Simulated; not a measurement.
# Where the states of PtTeSe trilayer lie

PtTeSe trilayer, a = 3.908 Å in the plane. A PBEsol calculation by the program (a plane-wave cutoff of 420 eV and 12 × 12 × 1 k-points). The curves are smoothed (Gaussian, σ = 0.1 eV). Zero is the Fermi level. Much of the empty weight without a curve is what the projection leaves unassigned; the run counts them as Pt 6p, though other empty shells have a part in them.

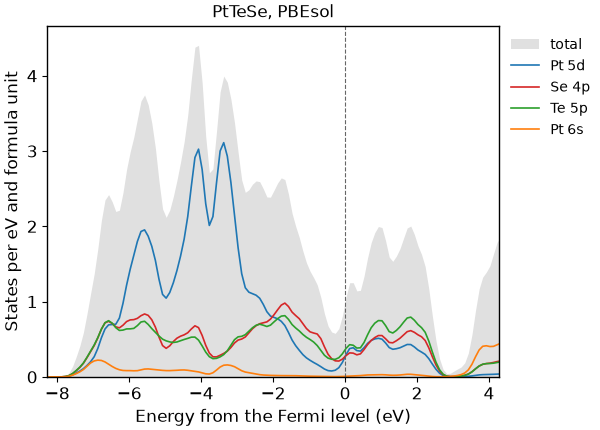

At the Fermi level the density of states is 0.99 states per eV and formula unit, a mix of Te 5p (36 %), Pt 5d (28 %) and Se 4p (27 %). From the Fermi level filled states run without a break down to −7.7 eV; the lowest 1 eV of this range is a mix of Te 5p (31 %), Se 4p (30 %) and Pt 5d (21 %). The highest peak of filled states in the plot, at about −4.1 eV, is mainly Pt 5d (68 %) with Se 4p (15 %) and Te 5p (11 %).

Spin–orbit coupling is left out; with Pt and Te it would split and shift some states.

Measured cost: 72 s on 4 threads of Arm Neoverse V2, shared host (SCF, states at listed k-points and DOS, PBEsol, TePtSe, 9 atoms, k-mesh 12×12×1, cutoff 420 eV).
